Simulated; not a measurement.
Single-point calculation, with input and output: CH₄NSi (charge −1)

The run: single-point calculation of CH₄NSi, charge −1. Method and program: RKS r2SCAN-D4/def2-TZVPPD.

The geometry comes from this level: PBE0-D4/def2-TZVPD.

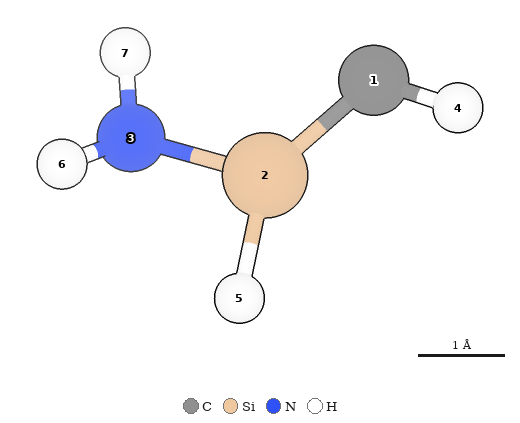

The structure (ball-and-stick view, seen at a tilt; atoms are numbered from 1 in the order of the input). Bond lengths as drawn: C–H 1.10 Å, C–Si 1.69 Å, H–N 1.01 Å, H–Si 1.53 Å and N–Si 1.76 Å.

## Input file
```yaml
crystal:
  periodic: [false, false, false]
  atoms:
    - {symbol: C, position_ang: [-1.187458, -0.871216, -1.004115]}
    - {symbol: Si, position_ang: [-0.289637, 0.335490, -0.237787]}
    - {symbol: N, position_ang: [1.208008, -0.059811, 0.607333]}
    - {symbol: H, position_ang: [-2.071704, -0.588849, -1.586665]}
    - {symbol: H, position_ang: [-0.321989, 1.843224, 0.001951]}
    - {symbol: H, position_ang: [1.343525, 0.401023, 1.496752]}
    - {symbol: H, position_ang: [1.319256, -1.059861, 0.722530]}
basis:
  gaussian: {orbitals: "def2-TZVPPD.json"}
total_charge: -1
hamiltonian: {xc: r2scan, dispersion: d4}
```

Hardware: 2 threads of Arm Neoverse V2, 23 GiB of memory available, shared host.

Launched with:
```bash
dft run in.yaml --threads 2 --pin off --events-out ev --progress --plain --max-ram 4352MiB
```

## Log
```
Functional definition: r2SCAN
  name "r2SCAN"
  cite "Furness, Kaplan, Ning, Perdew & Sun, J. Phys. Chem. Lett. 11, 8208 (2020) doi:10.1021/acs.jpclett.0c02405"
  cite "Furness, Kaplan, Ning, Perdew & Sun, J. Phys. Chem. Lett. 11, 9248 (2020) doi:10.1021/acs.jpclett.0c03077"
  parent r2scan
  parameter k0 = 0.174
  parameter k1 = 0.065
  parameter a1 = 4.9479
  exchange = r2scan_x(k0 = k0, k1 = k1, a1 = a1)
  correlation = r2scan_c
894 factors; their error is unknown
mean field evaluation 1: about -10455.6690 eV, gradient 6.6e1 eV
mean field evaluation 2: about -10380.8327 eV, gradient 1.3e2 eV
mean field evaluation 4: about -10466.1654 eV, gradient 2.2e1 eV
mean field evaluation 8: about -10467.1319 eV, gradient 1.2e-1 eV
mean field evaluation 16: about -10467.1155 eV, gradient 1.6e-3 eV
mean field -10467.11551285 eV, -384.6594002316 hartree, gradient 5.8e-6 eV, S^2 0.000000; 0 other end points of the search recorded, 0 dependent functions left out
reference -10467.11552718 eV, -384.6594007583 hartree; 16, 16 occupied and 174, 174 virtual orbitals, 894 factors
Total energy: -10467.15011110 eV, -384.6606716938 hartree
```

## Key numbers

```json
{"quantity": "outcome", "value": "converged"}
{"quantity": "total energy", "value": "−10467.1501 eV"}
{"quantity": "mean-field energy", "value": "−10467.1155 eV"}
{"quantity": "dispersion energy", "value": "−0.0346 eV"}
{"quantity": "SCF solution under orbital rotations", "value": "stable"}
{"quantity": "wall time", "value": "3.8 s (CPU time 7.1 s)"}
{"quantity": "peak memory", "value": "0.2 GiB"}
```
